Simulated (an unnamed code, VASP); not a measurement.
## Ti4HS8Cl: VASP beside the unnamed code

One calculation is typed for both programs; each brings its own data sets and cutoff. How far apart do they land? The structure shown is the end of the VASP relaxation below.

Program: the unnamed code. Level of theory: plane waves, with VASP 6.6.1 beside it; single point at revPBE with D3(BJ). Results are calculated unless marked as measured.

### Step 1. The starting structure

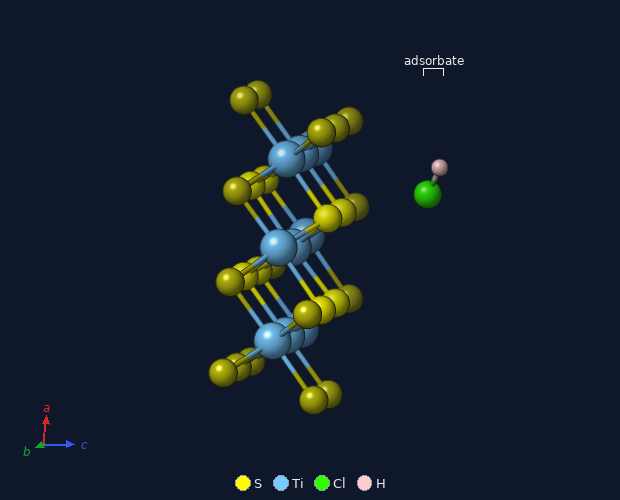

The cell as given, from the side, with the c axis across the page (sulfur yellow, titanium blue, chlorine green, hydrogen pink). Some periodic images of atoms are drawn too.

The cell holds 14 atoms: 8 S, 4 Ti, 1 Cl and 1 H. Its edges and angles: a = 6.824 Å, b = 6.824 Å, c = 22.060 Å, α = 90.0°, β = 90.0°, γ = 120.0°. It derives from TiS2. HCl (tilted) over a hollow site of the (0 0 1) slab of TiS2, cut from the database cell (so at first; earlier steps may have moved the atoms). Vacuum lies along c.

As a file:

```xyz
14
Lattice="6.8240 0.0000 0.0000 -3.4120 5.9098 0.0000 0.0000 0.0000 22.0599" Properties=species:S:1:pos:R:3
S     1.7060    0.9850    8.0900
S     0.0000    3.9398    8.0900
S     5.1180    0.9850    8.0900
S     3.4120    3.9398    8.0900
S     0.0093    1.9946   10.9432
S    -1.7316    4.9173   10.9383
S     3.4287    1.9425   10.9287
S     1.7043    4.9237   10.9165
Ti   -3.3566    5.8165    9.5100
Ti    5.1120    2.9520    9.5163
Ti    3.4680    0.0844    9.4994
Ti    1.5989    2.9557    9.5113
Cl    3.3123    3.5760   14.0342
H     3.7694    4.6718   14.5363
```

### Step 2. VASP: relaxation, revPBE with D3(BJ)

This run makes the geometry at which the two programs are then compared.

Lines of VASP's logs that name or quote its potential files are left out.

Input file INCAR:

```
SYSTEM = Ti4HS8Cl
PREC = Normal
ENCUT = 300
EDIFF = 1E-05
NELM = 120
ISMEAR = 0
SIGMA = 0.05
LREAL = Auto
ALGO = Fast
GGA = RE
IVDW = 12
LORBIT = 11
LWAVE = .FALSE.
LCHARG = .FALSE.
NCORE = 4
IBRION = 2
NSW = 60
ISIF = 2
EDIFFG = -0.03
POTIM = 0.4
MAXMIX = 40
IDIPOL = 3
LDIPOL = .TRUE.
DIPOL = 0.5 0.5 0.456
ISYM = 0
```

Input file POSCAR:

```
Ti4HS8Cl
1.0
    6.8240011452      0.0000000000      0.0000000000
   -3.4120005726      5.9097583472      0.0000000000
    0.0000000000      0.0000000000     22.0599000000
S Ti Cl H
8 4 1 1
Selective dynamics
Direct
    0.3333333300      0.1666666700      0.3667287700  F F F
    0.3333333300      0.6666666700      0.3667287700  F F F
    0.8333333300      0.1666666700      0.3667287700  F F F
    0.8333333300      0.6666666700      0.3667287700  F F F
    0.1666666700      0.3333333300      0.4958091400  T T T
    0.1666666700      0.8333333300      0.4958091400  T T T
    0.6666666700      0.3333333300      0.4958091400  T T T
    0.6666666700      0.8333333300      0.4958091400  T T T
    0.0000000000      0.0000000000      0.4312689500  T T T
    0.0000000000      0.5000000000      0.4312689500  T T T
    0.5000000000      0.0000000000      0.4312689500  T T T
    0.5000000000      0.5000000000      0.4312689500  T T T
    0.8333333300      0.6666666700      0.5783117800  T T T
    0.8955947600      0.7272418600      0.6332712300  T T T
```

Input file KPOINTS:

```
Automatic mesh
0
Gamma
3 3 1
0 0 0
```

Potentials, in the order of the species: S, Ti, Cl and H (PBE family, release 64).

Launch:

```bash
$ mpirun -np 4 vasp_std
```

Numbers of over 12 decimals in the logs are rounded to 6 here.

The program printed:

```text
[banner, memory and clock lines left out]
running    4 mpi-ranks, on    1 nodes
 distrk:  each k-point on    4 cores,    1 groups
 distr:  one band on    4 cores,    1 groups

 POSCAR found type information on POSCAR S TiClH
 POSCAR found :  4 types and      14 ions
|                                                                             |
|               ----> ADVICE to this user running VASP <----                  |
|                                                                             |
|     You enforced a specific xc type in the INCAR file but a different       |
|     [... a line on the potential file left out ...]
|     I HOPE YOU KNOW WHAT YOU ARE DOING!                                     |
|                                                                             |

 LDA part: xc-table for (Slater+PW92), standard interpolation
 POSCAR, INCAR and KPOINTS ok, starting setup
 FFT: planning ... GRIDC
 FFT: planning ... GRID_SOFT
 FFT: planning ... GRID
 WAVECAR not read
 entering main loop
       N       E                     dE             d eps       ncg     rms          rms(c)
DAV:   1     0.546275882661E+03    0.54628E+03   -0.18216E+04   448   0.789E+02
DAV:   2     0.225097996214E+02   -0.52377E+03   -0.51592E+03   636   0.231E+02
DAV:   3    -0.905658591367E+02   -0.11308E+03   -0.11065E+03   544   0.112E+02
DAV:   4    -0.957930661560E+02   -0.52272E+01   -0.52128E+01   500   0.297E+01
DAV:   5    -0.959725948908E+02   -0.17953E+00   -0.17945E+00   656   0.567E+00    0.377E+01
RMM:   6    -0.828658596087E+02    0.13107E+02   -0.12298E+02   482   0.448E+01    0.145E+01
RMM:   7    -0.807466006249E+02    0.21193E+01   -0.30729E+01   440   0.303E+01    0.169E+01
RMM:   8    -0.799376056765E+02    0.80899E+00   -0.12725E+01   447   0.176E+01    0.604E+00
RMM:   9    -0.799568605588E+02   -0.19255E-01   -0.26872E+00   491   0.617E+00    0.171E+00
RMM:  10    -0.799030618742E+02    0.53799E-01   -0.47788E-01   464   0.251E+00    0.150E+00
RMM:  11    -0.798817603267E+02    0.21302E-01   -0.22392E-01   466   0.229E+00    0.757E-01
RMM:  12    -0.798774243886E+02    0.43359E-02   -0.78770E-02   459   0.123E+00    0.569E-01
RMM:  13    -0.798776409763E+02   -0.21659E-03   -0.23733E-02   503   0.570E-01    0.435E-01
RMM:  14    -0.798775372293E+02    0.10375E-03   -0.42157E-03   449   0.273E-01    0.357E-01
[...]
RMM:  21    -0.798774352987E+02   -0.20650E-03   -0.12178E-04   404   0.579E-02    0.165E-02
RMM:  22    -0.798776163675E+02   -0.18107E-03   -0.44568E-05   343   0.250E-02    0.152E-02
RMM:  23    -0.798776638550E+02   -0.47487E-04   -0.13367E-05   264   0.169E-02    0.787E-03
RMM:  24    -0.798778002927E+02   -0.13644E-03   -0.20412E-05   265   0.137E-02    0.929E-03
RMM:  25    -0.798778902890E+02   -0.89996E-04   -0.11304E-05   261   0.149E-02    0.292E-03
RMM:  26    -0.798779136956E+02   -0.23407E-04   -0.36752E-06   239   0.795E-03    0.370E-03
RMM:  27    -0.798779249188E+02   -0.11223E-04   -0.10265E-06   174   0.447E-03    0.247E-03
RMM:  28    -0.798779315347E+02   -0.66158E-05   -0.75413E-07   164   0.413E-03
   1 F= -.87092878E+02 E0= -.87086548E+02  d E =-.870929E+02
[...]
2 F= -.87405907E+02 E0= -.87400264E+02  d E =-.313029E+00
[...]
3 F= -.87422018E+02 E0= -.87416952E+02  d E =-.329140E+00
[...]
4 F= -.87590189E+02 E0= -.87586065E+02  d E =-.168171E+00
[...]
5 F= -.87774729E+02 E0= -.87772090E+02  d E =-.352711E+00
[...]
6 F= -.87832437E+02 E0= -.87829814E+02  d E =-.577073E-01
 ZBRENT: can't locate minimum, use default step
 trial-energy change:   -0.057707  1 .order   -0.057949   -0.061774   -0.054123
 step:   1.3790(harm=  2.7837)  dis= 0.10776  next Energy=   -88.024121 (dE=-0.249E+00)
 bond charge predicted
       N       E                     dE             d eps       ncg     rms          rms(c)
DAV:   1    -0.807224200361E+02   -0.83505E-01   -0.17301E+01   440   0.132E+01    0.261E+00
RMM:   2    -0.807697276560E+02   -0.47308E-01   -0.68375E-01   447   0.334E+00    0.973E-01
RMM:   3    -0.807875211964E+02   -0.17794E-01   -0.18684E-01   515   0.154E+00    0.909E-01
RMM:   4    -0.807884970006E+02   -0.97580E-03   -0.14796E-02   462   0.537E-01    0.506E-01
RMM:   5    -0.807881695338E+02    0.32747E-03   -0.53870E-03   462   0.287E-01    0.245E-01
RMM:   6    -0.807884347742E+02   -0.26524E-03   -0.18907E-03   450   0.187E-01    0.174E-01
RMM:   7    -0.807882283406E+02    0.20643E-03   -0.93011E-04   469   0.119E-01    0.781E-02
RMM:   8    -0.807885292855E+02   -0.30094E-03   -0.34294E-04   452   0.808E-02    0.366E-02
RMM:   9    -0.807885452477E+02   -0.15962E-04   -0.13047E-04   427   0.463E-02    0.242E-02
RMM:  10    -0.807885672270E+02   -0.21979E-04   -0.18790E-05   266   0.186E-02    0.237E-02
RMM:  11    -0.807885631126E+02    0.41145E-05   -0.22386E-05   281   0.158E-02
   7 F= -.87960240E+02 E0= -.87957599E+02  d E =-.185510E+00
 curvature:  -1.71 expect dE=-0.122E+00 dE for cont linesearch -0.437E-01
 ZBRENT: increasing intervall
 opt :   3.4476  next Energy=   -88.015043 (dE=-0.240E+00)
 bond charge predicted
[... the rest is left out ...]
```

From OUTCAR (step 2):

```text
ion  position               nearest neighbor table
   1  0.333  0.167  0.367-   9 2.43  12 2.43  11 2.43
   2  0.333  0.667  0.367-  10 2.43  11 2.43  12 2.43
   3  0.833  0.167  0.367-  11 2.43  10 2.43   9 2.43
   4  0.833  0.667  0.367-  12 2.43   9 2.43  10 2.43
   5  0.167  0.333  0.496-  12 2.43   9 2.43  10 2.43
   6  0.167  0.833  0.496-  11 2.43  10 2.43   9 2.43  13 2.68
   7  0.667  0.333  0.496-  10 2.43  11 2.43  12 2.43  13 2.68
   8  0.667  0.833  0.496-   9 2.43  12 2.43  11 2.43  13 2.68
   9  0.000  0.000  0.431-   1 2.43   4 2.43   3 2.43   8 2.43   5 2.43   6 2.43
  10  0.000  0.500  0.431-   2 2.43   3 2.43   4 2.43   7 2.43   6 2.43   5 2.43
  11  0.500  0.000  0.431-   3 2.43   2 2.43   1 2.43   6 2.43   7 2.43   8 2.43
  12  0.500  0.500  0.431-   4 2.43   1 2.43   2 2.43   5 2.43   8 2.43   7 2.43
  13  0.833  0.667  0.578-  14 1.28   8 2.68   6 2.68   7 2.68
  14  0.896  0.727  0.633-  13 1.28

 Found      5 irreducible k-points:

   k-points           NKPTS =      5   k-points in BZ     NKDIM =      5   number of bands    NBANDS=     44

   dimension x,y,z NGX =    30 NGY =   30 NGZ =   96
   dimension x,y,z NGXF=    60 NGYF=   60 NGZF=  192

   ENCUT  =  300.0 eV  22.05 Ry    4.70 a.u.   9.64  9.64 31.15*2*pi/ulx,y,z

   NELECT =      72.0000    total number of electrons

 k-points in reciprocal lattice and weights: Automatic mesh
   0.00000000  0.00000000  0.00000000       0.111
   0.33333333 -0.00000000  0.00000000       0.222
   0.00000000  0.33333333  0.00000000       0.222
  -0.33333333  0.33333333  0.00000000       0.222
   0.33333333  0.33333333  0.00000000       0.222

 Edisp (eV)   -6.91032

 dipolmoment           0.000000      0.000000     -0.090695 electrons x Angstroem

 average (electrostatic) potential at core
       1 -94.0507       2 -94.0862       3 -94.0917       4 -94.0955       5 -94.0882
       6 -94.0897       7 -94.0955       8 -94.0747       9 -33.6042      10 -33.6859
      11 -33.5963      12 -33.6044      13 -98.5996      14 -42.2089

 E-fermi :  -2.9478

 k-point     1 :       0.0000    0.0000    0.0000
  band No.  band energies     occupation
    ...
     32      -4.2769      2.00000
     33      -4.2465      2.00000
     34      -4.1953      2.00000
     35      -3.1080      1.99999
     36      -3.0906      1.99995
     37      -2.8059      0.00006
     38      -2.5686      0.00000
     39      -2.5489      0.00000
     40      -2.4108      0.00000
     41      -2.4070      0.00000
    ...

 k-point     2 :       0.3333   -0.0000    0.0000
  band No.  band energies     occupation
    ...
     32      -4.6386      2.00000
     33      -4.2990      2.00000
     34      -4.2353      2.00000
     35      -3.7982      2.00000
     36      -3.7611      2.00000
     37      -2.6318      0.00000
     38      -2.3075      0.00000
     39      -2.1508      0.00000
     40      -2.0674      0.00000
     41      -1.6749      0.00000
    ...

 k-point     3 :       0.0000    0.3333    0.0000
  band No.  band energies     occupation
    ...
     32      -4.6320      2.00000
     33      -4.3025      2.00000
     34      -4.2383      2.00000
     35      -3.7981      2.00000
     36      -3.7637      2.00000
     37      -2.6288      0.00000
     38      -2.3054      0.00000
     39      -2.1486      0.00000
     40      -2.0641      0.00000
     41      -1.6718      0.00000
    ...

 Edisp (eV)   -6.91007

  Total      -5.43464    -5.23236    -0.58725     0.00399     0.17616     0.02597
  in kB      -9.78745    -9.42315    -1.05760     0.00718     0.31725     0.04677
  external pressure =       -6.76 kB  Pullay stress =        0.00 kB

  energy-cutoff  :      300.00
  volume of cell :      889.64
      direct lattice vectors                 reciprocal lattice vectors
     6.824001145  0.000000000  0.000000000     0.146541593  0.084605828  0.000000000
    -3.412000573  5.909758347  0.000000000     0.000000000  0.169211657  0.000000000
     0.000000000  0.000000000 22.059900000     0.000000000  0.000000000  0.045331121

 POSITION                                       TOTAL-FORCE (eV/Angst)
 -----------------------------------------------------------------------------------
      1.70600      0.98496      8.09000        -0.027900      0.000509      0.067420
     -0.00000      3.93984      8.09000         0.026953     -0.200962     -0.031301
      5.11800      0.98496      8.09000        -0.131069      0.069728     -0.047113
      3.41200      3.93984      8.09000         0.136159      0.103940     -0.009350
      0.00929      1.99457     10.94317        -0.008065     -0.002873     -0.007578
     -1.73161      4.91727     10.93829        -0.005957      0.001306      0.002833
      3.42866      1.94250     10.92873         0.008530      0.001026      0.001542
      1.70429      4.92372     10.91649         0.002852      0.010644      0.013452
     -3.35657      5.81655      9.51002        -0.000169     -0.000878      0.005763
      5.11203      2.95200      9.51632         0.008689      0.006571      0.005014
      3.46797      0.08437      9.49936        -0.012502     -0.002148      0.001755
      1.59888      2.95573      9.51132        -0.003520     -0.007248     -0.005509
      3.31230      3.57595     14.03424         0.007537      0.007027      0.007560
      3.76943      4.67183     14.53630        -0.001538      0.013357     -0.004486
 -----------------------------------------------------------------------------------
    total drift:                               -0.003798     -0.007218     -0.023686

  FREE ENERGIE OF THE ION-ELECTRON SYSTEM (eV)
  ---------------------------------------------------
  free  energy   TOTEN  =       -88.4388342359 eV

  energy  without entropy=      -88.4388322337  energy(sigma->0) =      -88.43883323

 reached required accuracy - stopping structural energy minimisation

 vacuum level on the upper side and lower side of the slab         2.323         2.700

 total charge
# of ion       s       p       d       tot
------------------------------------------
    1        1.359   2.381   0.000   3.740
    2        1.360   2.382   0.000   3.742
    3        1.360   2.382   0.000   3.742
    4        1.360   2.381   0.000   3.741
    5        1.360   2.381   0.000   3.741
    6        1.360   2.381   0.000   3.741
    7        1.361   2.384   0.000   3.744
    8        1.360   2.383   0.000   3.743
    9        0.453   0.782   2.420   3.655
   10        0.447   0.789   2.398   3.634
   11        0.454   0.788   2.424   3.666
   12        0.453   0.783   2.421   3.658
   13        1.603   3.564   0.000   5.167
   14        0.550   0.046   0.000   0.595
--------------------------------------------------
tot         14.839  25.807   9.664  50.309

[... 2 further parts left out ...]
```

CONTCAR:

```
Ti4HS8Cl
   1.00000000000000
     6.8240011451999996    0.0000000000000000    0.0000000000000000
    -3.4120005725999998    5.9097583472000004    0.0000000000000000
     0.0000000000000000    0.0000000000000000   22.0598999999999990
  S               Ti              Cl              H
     8     4     1     1
Selective dynamics
Direct
     0.3333333300000021    0.1666666699999979    0.3667287700000017   F   F   F
     0.3333333300000021    0.6666666699999979    0.3667287700000017   F   F   F
     0.8333333300000021    0.1666666699999979    0.3667287700000017   F   F   F
     0.8333333300000021    0.6666666699999979    0.3667287700000017   F   F   F
     0.1701135019599904    0.3375044008361167    0.4960661967873591   T   T   T
     0.1622769095616168    0.8320600601617619    0.4958451062752964   T   T   T
     0.6667873433376903    0.3286934512306532    0.4954117201052500   T   T   T
     0.6663247256382349    0.8331512316009840    0.4948566910866229   T   T   T
     0.0002368973597555    0.9842278358286899    0.4310998918867583   T   T   T
     0.9988808066690135    0.4995122778737097    0.4313856563013115   T   T   T
     0.5153403750877714    0.0142768541107440    0.4306165850241778   T   T   T
     0.4843738680071814    0.5001441263203165    0.4311589377039484   T   T   T
     0.7879358959572508    0.6050926325700610    0.6361879666977337   T   T   T
     0.9476427425985435    0.7905276172303231    0.6589469826273849   T   T   T
```

[end of part 1 of 2]

[Lines on the potential files, build, host, timing and source positions are cut from VASP's logs without a mark.]

[Logs are printed without paths, hosts, clocks, repeated set-up lines and the standing remarks that a program may print on its own settings, such as how far it seeks lower states.]

[Hosts, paths, dates, database ids (printed as entryN), source tags and the programs' standing remarks are cut or masked in the printed files.]
